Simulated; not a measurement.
# RbBr2: one candidate of a structure search

Where does this trial cell of RbBr2 go when cell and atoms are let free?

Program: an electronic-structure code. Level of theory: DFT PBE, scalar-relativistic, plane waves, PAW. These are calculated values, not measurements.

**1. The system as given**

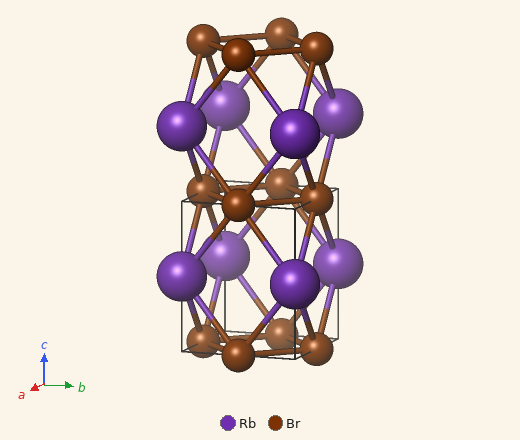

Start, viewed slightly off an axis; rubidium purple, bromine brown. 1×1×2 cells are drawn. Atoms on the faces are drawn again on the opposite ones.

Coordinates:

```
Rb Br
1.0
     3.80248    0.00000    0.00000
     0.00000    3.80248    0.00000
     0.00000    0.00000    4.79536
Rb Br
1 2
Direct
  0.00000 0.00000 0.50000
  0.00000 0.50000 0.00000
  0.50000 0.00000 0.00000
```

Recipe of the guess: Rb between sheets of the Se type, stage 1 (P4/mmm, No. 123). Lengths come from tabulated atomic sizes and are only a guess.

**2. A first look at the guess**

Contents of input.yaml:

```yaml
crystal:
  lattice:
    - [3.80248369, 0.0, 0.0]
    - [0.0, 3.80248369, 0.0]
    - [0.0, 0.0, 4.7953642]
  atoms:
    - { symbol: Rb, position: [0.0, 0.0, 0.5] }
    - { symbol: Br, position: [0.0, 0.5, 0.0] }
    - { symbol: Br, position: [0.5, 0.0, 0.0] }
basis:
  ecutwfc: 420
kpoints:
  mp_grid: { grid: [4, 4, 4] }
hamiltonian:
  xc: pbe
scf:
  occupations: { method: gaussian, width: 0.1 }
  lower_state_search: "off"
output:
  forces: true
  stress: true
  eigenvalues: true
```

The run is started by

```bash
> dft run input.yaml --threads 1 --pin off --max-ram 2048MiB --backend cpu --events-out ev --progress --plain --runs-dir out
```

Log (excerpt; [...] marks lines left out):

```text
Warning: RAYON_NUM_THREADS=1 ignored (pool sized by the plan → 1); use --threads N
[...]
Pseudopotentials: kind: paw
Pseudopotential: Rb, paw, valence charge 9, recommended cutoff 420 eV (normal), Rb.paw
Pseudopotential: Br, paw, valence charge 7, recommended cutoff 420 eV (normal), Br.paw
Functional definition: PBE
[...]
Crystal: 3 atoms, lattice volume = 69.336 Å³
Basis set: ecut = 420 eV, 1337 PW (Γ), exchange–correlation on 54×54×72 points (8 copies of the dense FFT grid, shifted against one another)
Bands: 16, of which v1, the nominal top of the filled ones, is band 12 counted from 1 (11 counted from 0)
Symmetry: 16 space group operations
Space group: P4/mmm (ITA 123), of the structure as read, at distance tolerance 4.1e-5 Å
k-points: 18 of 64
[...]
SCF iter   1: F=—  HF=-8833.450952 eV  |F-HF|=—  |Δ(HF+E_count)|=         —  Δρ=3.39e-3  dr2=1.78e-2  ethr=1.77e-3  ⟨swp⟩=7.4  Hψ=1842  notcnv=0
[...]
SCF iter   6: F=-8833.447709 eV  HF=-8833.447709 eV  |F-HF|=1.08e-9  |Δ(HF+E_count)|=   6.96e-8  Δρ=1.17e-6  dr2=6.40e-10  ethr=1.15e-10  ⟨swp⟩=6.4  Hψ=1673  notcnv=0
[...]
SCF converged after 6 iterations
Free energy (F): -8833.447709 eV
[...]
E sigma→0 (E₀):  -8833.447563 eV
Entropy (-TS):   -0.000290 eV (-0.097 meV/atom)
Fermi energy:    9.672913 eV
[...]
--- Forces (eV/Å), atoms counted from 1 ---
  atom   1  Rb    -0.00000000    -0.00000000     0.00000000
  atom   2  Br     0.00000000     0.00000000     0.00000000
  atom   3  Br    -0.00000000    -0.00000000     0.00000000
[...]
--- Stress (GPa, compression-positive) ---
       38.875160       0.000000       0.000000
        0.000000      38.875160       0.000000
        0.000000       0.000000      17.137139
  P = ⅓ Tr σ = 31.6292 GPa (316.292 kbar)
--- Band table (eV; the first three rows and the last of 18) ---
  k-point 0: bands = ["-18.2597", "-8.7193", "-4.4096", "-2.9425", "-2.2799", "-2.2799", "3.4384", "3.4384", "4.7802", "7.0998", "9.8351", "9.9455", "9.9455", "12.8098", "13.1133", "14.2628"]
[...]
```

Wall time 1.4 s (1 thread of Arm Neoverse V1, shared host); peak memory 0.29 GiB.

Read-out: pressure 31.6 GPa, largest force 0.00 eV/Å, gap on this mesh none (metal). A guess like this is first relaxed loosely on the coarse mesh.

**3. A loose first relaxation**

input.yaml: that of step 2 with these lines changed.

```diff
@@ -22 +22,6 @@
   eigenvalues: true
+relax:
+  adjacent_minimum: "off"
+  f_tol: 0.04
+  max_steps: 70
+  cell: { stress_tol: 0.4 }
```

The run is started by

```bash
> dft run input.yaml --threads 1 --pin off --max-ram 2048MiB --backend cpu --events-out ev --progress --plain --runs-dir out
```

Log:

```text
Warning: RAYON_NUM_THREADS=1 ignored (pool sized by the plan → 1); use --threads N
Engine: dft, aarch64-unknown-linux-gnu
[... 4 set-up lines as earlier in the session ...]
  parameter kappa = 0.804
  parameter beta = 0.06672455060314922
  exchange = pbe_x(kappa = kappa, mu = beta*pi^2/3)
  correlation = pbe_c(beta = beta)
Crystal: 3 atoms, lattice volume = 69.336 Å³
Basis set: ecut = 420 eV, 1337 PW (Γ), exchange–correlation on 54×54×72 points (8 copies of the dense FFT grid, shifted against one another)
Bands: 16, of which v1, the nominal top of the filled ones, is band 12 counted from 1 (11 counted from 0)
[... 2 set-up lines as earlier in the session ...]
k-points: 18 of 64
Non-local potential: Rb, projectors of the file, l = 0: 3, l = 1: 2, l = 2: 2
Non-local potential: Br, projectors of the file, l = 0: 2, l = 1: 2, l = 2: 2
PAW form: soft (Blöchl's): semilocal exchange-correlation on the pseudo side does not see the compensation charge
PAW one-centre angular grid: Rb, 110 points (default); XC on 64 Gauss nodes
PAW one-centre angular grid: Br, 110 points (default); XC on 64 Gauss nodes
Initial density: superposition of atomic densities (neutral atoms: chi_scale 0, normalization atom), corrected by the library's trained network
Initial wavefunctions: pseudopotential atomic-orbital guess
Functional: x = pbe(κ = 0.804, μ = 0.2195149727645171), c = pbe(β = 0.06672455060314922)
SCF iter   1: F=—  HF=-8833.450952 eV  |F-HF|=—  |Δ(HF+E_count)|=         —  Δρ=3.39e-3  dr2=1.78e-2  ethr=1.77e-3  ⟨swp⟩=7.4  Hψ=1842  notcnv=0
preconditioner: auto → none  [insulator: Δε(μ)=0.414 eV  Ē_g=13.033 eV  σ=0.100 eV  W_gap=1.00  n_scr=14 (ndim 8)  ℏωp=20.4 eV  f_vac=0.045  D(μ)=0.03/eV (n_scr^D=0)  ε∞_Penn≈3.5]
SCF iter   2: F=—  HF=-8833.446796 eV  |F-HF|=—  |Δ(HF+E_count)|=   4.16e-3  Δρ=1.10e-3  dr2=7.91e-4  ethr=7.72e-5  ⟨swp⟩=2.2  Hψ=605  notcnv=0  defer=1
SCF iter   3: F=—  HF=-8833.447483 eV  |F-HF|=—  |Δ(HF+E_count)|=   6.87e-4  Δρ=4.35e-4  dr2=1.42e-4  ethr=3.44e-6  ⟨swp⟩=2.4  Hψ=442  notcnv=0  defer=1
SCF iter   4: F=—  HF=-8833.447716 eV  |F-HF|=—  |Δ(HF+E_count)|=   2.33e-4  Δρ=5.34e-5  dr2=2.08e-6  ethr=6.16e-7  ⟨swp⟩=2.2  Hψ=428  notcnv=0  defer=1
SCF iter   5: F=—  HF=-8833.447708 eV  |F-HF|=—  |Δ(HF+E_count)|=   7.91e-6  Δρ=8.90e-6  dr2=2.66e-8  ethr=9.06e-9  ⟨swp⟩=2.2  Hψ=477  notcnv=0  defer=1
SCF iter   6: F=-8833.447709 eV  HF=-8833.447709 eV  |F-HF|=1.08e-9  |Δ(HF+E_count)|=   6.93e-8  Δρ=1.16e-6  dr2=6.39e-10  ethr=1.15e-10  ⟨swp⟩=6.3  Hψ=1649  notcnv=0
SCF 1 converged in 6 iterations: F = -8833.447709 eV  dr2 = 6.39e-10
relax step   1: F+E_penalty+E_count = -8833.44770856 eV  Δ(F+E_penalty+E_count) = +0.000e0 eV  max|allowed force component| = 4.766e-30 eV/Å  Δτ_max = 0.0000 Å  P = +31.629 GPa  Ω = 69.336 Å³  (6 SCF iters, dr2 threshold 1.00e-7 eV, accepted)
Crystal: 3 atoms, lattice volume = 77.868 Å³
Basis set: ecut = 420 eV, 1529 PW (Γ), exchange–correlation on 54×54×72 points (8 copies of the dense FFT grid, shifted against one another)
Initial density: handed on by an earlier stage of this run
Initial wavefunctions: those handed on with the density
iter 1 solved again at ethr=9.64e-5 eV; its pass at ethr=3.10e-3 eV (dr2=2.22e-2 eV) is discarded
SCF iter   1: F=—  HF=-8834.902774 eV  |F-HF|=—  |Δ(HF+E_count)|=         —  Δρ=3.69e-3  dr2=2.16e-2  ethr=9.64e-5  ⟨swp⟩=1.8  Hψ=2160  notcnv=0
preconditioner: auto → none  [insulator: Δε(μ)=0.353 eV  Ē_g=12.790 eV  σ=0.100 eV  W_gap=0.99  n_scr=14 (ndim 8)  ℏωp=19.3 eV  f_vac=0.078  D(μ)=0.10/eV (n_scr^D=0)  ε∞_Penn≈3.3]
SCF iter   2: F=—  HF=-8834.893655 eV  |F-HF|=—  |Δ(HF+E_count)|=   9.12e-3  Δρ=1.60e-3  dr2=2.83e-3  ethr=9.38e-5  ⟨swp⟩=2.9  Hψ=501  notcnv=0
SCF iter   3: F=—  HF=-8834.893047 eV  |F-HF|=—  |Δ(HF+E_count)|=   6.08e-4  Δρ=2.86e-4  dr2=6.75e-5  ethr=1.23e-5  ⟨swp⟩=2.2  Hψ=467  notcnv=0
SCF iter   4: F=—  HF=-8834.893064 eV  |F-HF|=—  |Δ(HF+E_count)|=   1.71e-5  Δρ=9.01e-5  dr2=5.98e-6  ethr=2.93e-7  ⟨swp⟩=2.6  Hψ=492  notcnv=0
SCF iter   5: F=-8834.893067 eV  HF=-8834.893067 eV  |F-HF|=3.03e-8  |Δ(HF+E_count)|=   3.14e-6  Δρ=1.33e-5  dr2=1.25e-7  ethr=1.30e-9  ⟨swp⟩=6.3  Hψ=1892  notcnv=0
SCF 2 converged in 5 iterations: F = -8834.893067 eV  dr2 = 1.25e-7
relax step   2: F+E_penalty+E_count = -8834.89306733 eV  Δ(F+E_penalty+E_count) = -1.445e0 eV  max|allowed force component| = 2.827e-30 eV/Å  Δτ_max = 0.0000 Å  P = +18.545 GPa  Ω = 77.868 Å³  energy of the carried Pulay correction = -6.152e-4 eV  (5 SCF iters, dr2 threshold 3.00e-7 eV, accepted)
Crystal: 3 atoms, lattice volume = 87.214 Å³
Basis set: ecut = 420 eV, 1689 PW (Γ), exchange–correlation on 54×54×72 points (8 copies of the dense FFT grid, shifted against one another)
iter 1 solved again at ethr=8.60e-5 eV; its pass at ethr=3.10e-3 eV (dr2=1.98e-2 eV) is discarded
SCF iter   1: F=—  HF=-8835.794612 eV  |F-HF|=—  |Δ(HF+E_count)|=         —  Δρ=2.93e-3  dr2=1.92e-2  ethr=8.60e-5  ⟨swp⟩=1.9  Hψ=2164  notcnv=0
preconditioner: auto → Resta (q_TF=auto, 2.185 Å⁻¹)  ε∞=3.1  [insulator: Δε(μ)=0.302 eV  Ē_g=12.579 eV  σ=0.100 eV  W_gap=0.96  n_scr=18 (ndim 8)  ℏωp=18.2 eV  f_vac=0.094  D(μ)=0.27/eV (n_scr^D=0)  ε∞_Penn≈3.1]
SCF iter   2: F=—  HF=-8835.788239 eV  |F-HF|=—  |Δ(HF+E_count)|=   6.37e-3  Δρ=1.74e-3  dr2=7.27e-3  ethr=8.36e-5  ⟨swp⟩=1.2  Hψ=299  notcnv=0
SCF iter   3: F=—  HF=-8835.784994 eV  |F-HF|=—  |Δ(HF+E_count)|=   3.24e-3  Δρ=3.74e-4  dr2=1.43e-4  ethr=3.16e-5  ⟨swp⟩=2.3  Hψ=483  notcnv=0
SCF iter   4: F=—  HF=-8835.785044 eV  |F-HF|=—  |Δ(HF+E_count)|=   5.03e-5  Δρ=7.12e-5  dr2=5.04e-6  ethr=6.22e-7  ⟨swp⟩=2.4  Hψ=520  notcnv=0
SCF iter   5: F=—  HF=-8835.785054 eV  |F-HF|=—  |Δ(HF+E_count)|=   1.00e-5  Δρ=1.84e-5  dr2=5.30e-7  ethr=2.19e-8  ⟨swp⟩=2.1  Hψ=446  notcnv=0
SCF iter   6: F=-8835.785055 eV  HF=-8835.785055 eV  |F-HF|=4.16e-8  |Δ(HF+E_count)|=   1.27e-6  Δρ=3.82e-6  dr2=1.94e-8  ethr=1.30e-9  ⟨swp⟩=7.6  Hψ=1620  notcnv=0
SCF 3 converged in 6 iterations: F = -8835.785055 eV  dr2 = 1.94e-8
relax step   3: F+E_penalty+E_count = -8835.78505535 eV  Δ(F+E_penalty+E_count) = -8.920e-1 eV  max|allowed force component| = 1.262e-29 eV/Å  Δτ_max = 0.0000 Å  P = +10.151 GPa  Ω = 87.214 Å³  energy of the carried Pulay correction = -1.213e-3 eV  (6 SCF iters, dr2 threshold 3.00e-7 eV, accepted)
[... from here on, the SCF cycles and remarks between the steps are left out ...]
relax step   4: F+E_penalty+E_count = -8836.28310006 eV  Δ(F+E_penalty+E_count) = -4.980e-1 eV  max|allowed force component| = 3.747e-30 eV/Å  Δτ_max = 0.0000 Å  P = +4.965 GPa  Ω = 96.902 Å³  energy of the carried Pulay correction = -1.760e-3 eV  (6 SCF iters, dr2 threshold 3.00e-7 eV, accepted)
relax step   5: F+E_penalty+E_count = -8836.51877199 eV  Δ(F+E_penalty+E_count) = -2.357e-1 eV  max|allowed force component| = 7.889e-31 eV/Å  Δτ_max = 0.0000 Å  P = +1.688 GPa  Ω = 106.736 Å³  energy of the carried Pulay correction = -2.250e-3 eV  (5 SCF iters, dr2 threshold 3.00e-7 eV, accepted)
relax step   6: F+E_penalty+E_count = -8836.57040523 eV  Δ(F+E_penalty+E_count) = -5.163e-2 eV  max|allowed force component| = 2.367e-30 eV/Å  Δτ_max = 0.0000 Å  P = +0.050 GPa  Ω = 113.251 Å³  energy of the carried Pulay correction = -2.528e-3 eV  (5 SCF iters, dr2 threshold 3.00e-7 eV, accepted)
relax step   7: F+E_penalty+E_count = -8836.57273868 eV  Δ(F+E_penalty+E_count) = -2.333e-3 eV  max|allowed force component| = 6.574e-31 eV/Å  Δτ_max = 0.0000 Å  P = +0.018 GPa  Ω = 113.640 Å³  energy of the carried Pulay correction = -2.553e-3 eV  (4 SCF iters, dr2 threshold 3.00e-7 eV, accepted)
relax step   8: F+E_penalty+E_count = -8836.64438643 eV  Δ(F+E_penalty+E_count) = -7.165e-2 eV  max|allowed force component| = 1.134e-30 eV/Å  Δτ_max = 0.0000 Å  P = +0.847 GPa  Ω = 113.640 Å³  stress off target by 1.13e0 GPa  SCF on the basis re-selected at this cell (its energy is not comparable with the rows above)  (5 SCF iters)
relax step   9: F+E_penalty+E_count = -8836.66478980 eV  Δ(F+E_penalty+E_count) = -2.040e-2 eV  max|allowed force component| = 1.878e-29 eV/Å  Δτ_max = 0.0000 Å  P = +0.293 GPa  Ω = 117.823 Å³  energy of the carried Pulay correction = -1.588e-4 eV  (5 SCF iters, dr2 threshold 3.00e-7 eV, accepted)
relax step  10: F+E_penalty+E_count = -8836.66885646 eV  Δ(F+E_penalty+E_count) = -4.067e-3 eV  max|allowed force component| = 1.150e-30 eV/Å  Δτ_max = 0.0000 Å  P = +0.029 GPa  Ω = 120.334 Å³  energy of the carried Pulay correction = -2.592e-4 eV  (4 SCF iters, dr2 threshold 3.00e-7 eV, accepted)
Basis set: ecut = 420 eV, 2357 PW (Γ), exchange–correlation on 72×72×72 points (8 copies of the dense FFT grid, shifted against one another)
iter 1 solved again at ethr=3.68e-7 eV; its pass at ethr=3.10e-3 eV (dr2=8.46e-5 eV) is discarded
SCF iter   1: F=—  HF=-8836.669065 eV  |F-HF|=—  |Δ(HF+E_count)|=         —  Δρ=2.50e-5  dr2=2.23e-7  ethr=3.68e-7  ⟨swp⟩=3.9  Hψ=2724  notcnv=0
preconditioner: auto → LDOS  [insulator: Δε(μ)=0.101 eV  Ē_g=12.115 eV  σ=0.100 eV  W_gap=0.51  n_scr=18 (ndim 8)  ℏωp=15.5 eV  f_vac=0.132  D(μ)=2.73/eV (n_scr^D=18)  ε∞_Penn≈2.6  β→1.0]
SCF iter   2: F=—  HF=-8836.669040 eV  |F-HF|=—  |Δ(HF+E_count)|=   2.55e-5  Δρ=4.34e-6  dr2=1.66e-8  ethr=9.68e-10  ⟨swp⟩=2.5  Hψ=520  notcnv=0
SCF iter   3: F=—  HF=-8836.669040 eV  |F-HF|=—  |Δ(HF+E_count)|=   1.13e-8  Δρ=1.64e-6  dr2=3.87e-9  ethr=8.35e-12  ⟨swp⟩=8.3  Hψ=1728  notcnv=0
SCF iter   4: F=-8836.669040 eV  HF=-8836.669040 eV  |F-HF|=8.00e-11  |Δ(HF+E_count)|=  9.40e-10  Δρ=3.85e-7  dr2=1.52e-10  ethr=8.35e-12  ⟨swp⟩=4.4  Hψ=986  notcnv=0
SCF 11 converged in 4 iterations: F = -8836.669040 eV  dr2 = 1.52e-10
relax step  11: F+E_penalty+E_count = -8836.66903980 eV  Δ(F+E_penalty+E_count) = -1.833e-4 eV  max|allowed force component| = 1.035e-30 eV/Å  Δτ_max = 0.0000 Å  P = +0.026 GPa  Ω = 120.334 Å³  stress off target by 4.31e-2 GPa  SCF on the basis re-selected at this cell (its energy is not comparable with the rows above)  (4 SCF iters)
basis re-selected at this cell: Δ(F+E_penalty+E_count) = -1.833e-4 eV, ΔP = -0.003 GPa vs the last step (what re-selecting the basis moved, of the pressure what is left beyond the Pulay correction that the steps carried, after the strain that the cell walked since its last selection, with what the two solves' SCF thresholds leave and, on support functions, any second-order correction that the steps lacked; it is no measure of the basis error at this ecutwfc). The dense FFT grid was sized anew with the basis: this SCF ran on 36×36×36 points, the steps before it on 32×32×36, so part of this shift can come from that change (see relax.cell in the input reference). This SCF's stress stands 4.31e-2 GPa from its target on what of the cell is left free (relax.cell.stress_tol is 4.00e-1 GPa) and its largest allowed force component is 1.04e-30 eV/Å (relax.f_tol is 4.00e-2 eV/Å): within both
SCF converged after 4 iterations
Free energy (F): -8836.669040 eV
Harris-Foulkes:  -8836.669040 eV  (|F-HF|=8.00e-11)
Internal energy: -8836.655373 eV  (E = F + TS)
E sigma→0 (E₀):  -8836.662206 eV
Entropy (-TS):   -0.013667 eV (-4.556 meV/atom)
Fermi energy:    1.572317 eV
--- Per-component energies (eV) ---
  E_band       = -141.048114
  E_kinetic    = 457.589811
  E_local      = -1087.617021  (includes V_loc(G=0)·N_el)
  E_nonlocal   = 313.287958
  E_hartree    = 289.092292
  E_xc         = -658.033401
  E_vxc        = -342.033781  (∫ρ·V_xc dr)
  E_paw        = -7111.517721  (= ΣΔE_a)
  E_vpaw       = -60.459740  (= ΣTr[D̂ρ^β])
  E_aug_tail   = -0.000001  (compensation charges beyond the density's cutoff)
  E_ewald      = -1039.457290
  E_smearing   = -0.013667  (= −TS)
  E_closure    = 0.000000  (closes the sum)
  Σ components = -8836.669040   (vs F -8836.669040, Δ=0.00e0)
--- Forces (eV/Å), atoms counted from 1 ---
  atom   1  Rb    -0.00000000     0.00000000     0.00000000
  atom   2  Br     0.00000000     0.00000000     0.00000000
  atom   3  Br    -0.00000000    -0.00000000     0.00000000
  max |Σ_I F_I| component: 1.63e-30 eV/Å
--- Stress (GPa, compression-positive) ---
        0.043074       0.000000       0.000000
        0.000000       0.043074       0.000000
        0.000000       0.000000      -0.007828
  P = ⅓ Tr σ = 0.0261 GPa (0.261 kbar)
--- Band table (eV; the first three rows and the last of 18) ---
  k-point 0: bands = ["-23.7807", "-12.2063", "-11.3924", "-7.9032", "-7.9032", "-7.8814", "-0.6159", "-0.6159", "-0.0541", "0.7370", "1.6305", "1.6305", "5.3384", "7.0685", "7.9032", "8.8907"]
  k-point 1: bands = ["-23.7795", "-12.2320", "-11.3869", "-7.8931", "-7.8931", "-7.8174", "-0.6777", "-0.6777", "-0.4160", "0.5669", "1.6151", "1.6151", "6.2404", "7.7025", "8.6953", "9.2628"]
  k-point 2: bands = ["-23.7783", "-12.2573", "-11.3813", "-7.8829", "-7.8829", "-7.7523", "-0.7392", "-0.7392", "-0.7273", "0.4114", "1.6028", "1.6028", "7.5538", "8.6423", "8.8495", "9.7661"]
  k-point 17: bands = ["-23.7735", "-11.7823", "-11.7823", "-7.9767", "-7.9767", "-7.9492", "-1.1446", "-1.0748", "0.2007", "0.2007", "1.8842", "2.0581", "6.4407", "8.0562", "9.0924", "9.0924"]
--- Relaxed structure (9 steps of the walk, 9 accepted, 2 SCFs on fresh bases) ---
  F+E_penalty+E_count = -8836.66903980 eV   max|allowed force component| = 1.035e-30 eV/Å   (the final SCF, on the basis selected at the relaxed cell)
  cell:  # Å, volume = 120.3336 Å³
    - [4.869887016982753, -3.3869543328789935e-33, 0.0]
    - [-3.3869543328789935e-33, 4.869887016982753, 0.0]
    - [0.0, 0.0, 5.073986236034211]
  atoms:
    - { symbol: Rb, position: [-1.0970709389678234e-34, 6.594956050302516e-37, 0.5] }
    - { symbol: Br, position: [1.9982716832416622e-35, 0.5, 0.0] }
    - { symbol: Br, position: [0.5, 6.594956050302963e-37, 0.0] }
```

It took 19 s on 1 thread of Arm Neoverse V1, shared host; peak memory 0.35 GiB.

Relaxation path:

```csv
step,E - E(step 1) (eV/cell),largest force component (eV/Å),pressure (GPa),volume (Å³)
1,0.0000,0.0000,31.63,69.34
2,-1.4454,0.0000,18.54,77.87
3,-2.3373,0.0000,10.15,87.21
4,-2.8354,0.0000,4.96,96.90
5,-3.0711,0.0000,1.69,106.74
6,-3.1227,0.0000,0.05,113.25
7,-3.1250,0.0000,0.02,113.64
8,-3.1967,0.0000,0.85,113.64
9,-3.2171,0.0000,0.29,117.82
10,-3.2211,0.0000,0.03,120.33
11,-3.2213,0.0000,0.03,120.33
```

Step 1 is the start. Steps 8, 11 each repeat the geometry before them on a plane-wave basis chosen anew, so the energy can jump there without any move.

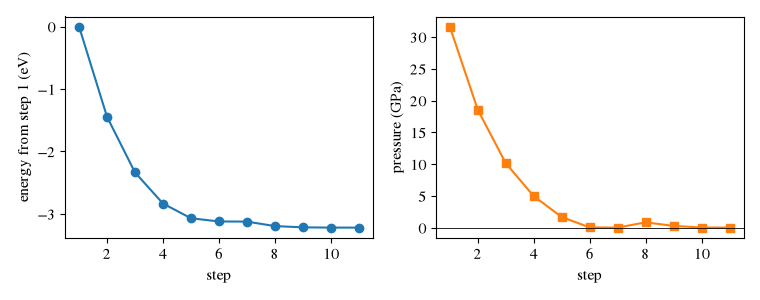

Energy and pressure along the relaxation.

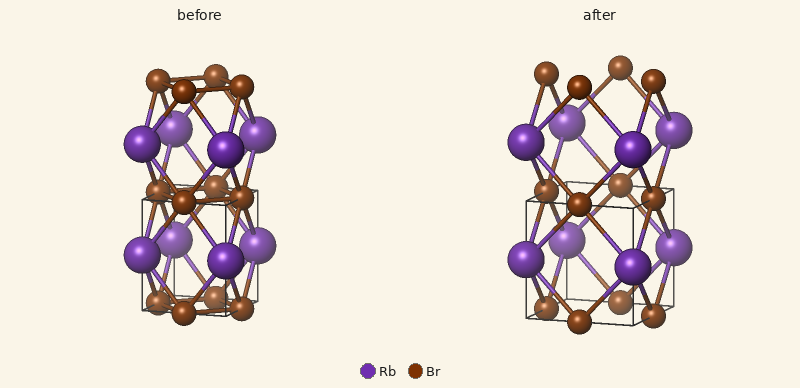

Before and after, at one scale.

|  | before | after | change |
| --- | --- | --- | --- |
| a (Å) | 3.802 | 4.870 | +28.1 % |
| b (Å) | 3.802 | 4.870 | +28.1 % |
| c (Å) | 4.795 | 5.074 | +5.8 % |
| volume (Å³/atom) | 23.11 | 40.11 | +73.6 % |
| shortest distance (Å) | 2.689 | 3.444 | +28.1 % |
| space group (0.01 Å) | P4/mmm | P4/mmm | same |

The run keeps the 16 symmetry operations of the start, so it could not have lowered the symmetry.

(Part 1 of 2 ends here.)
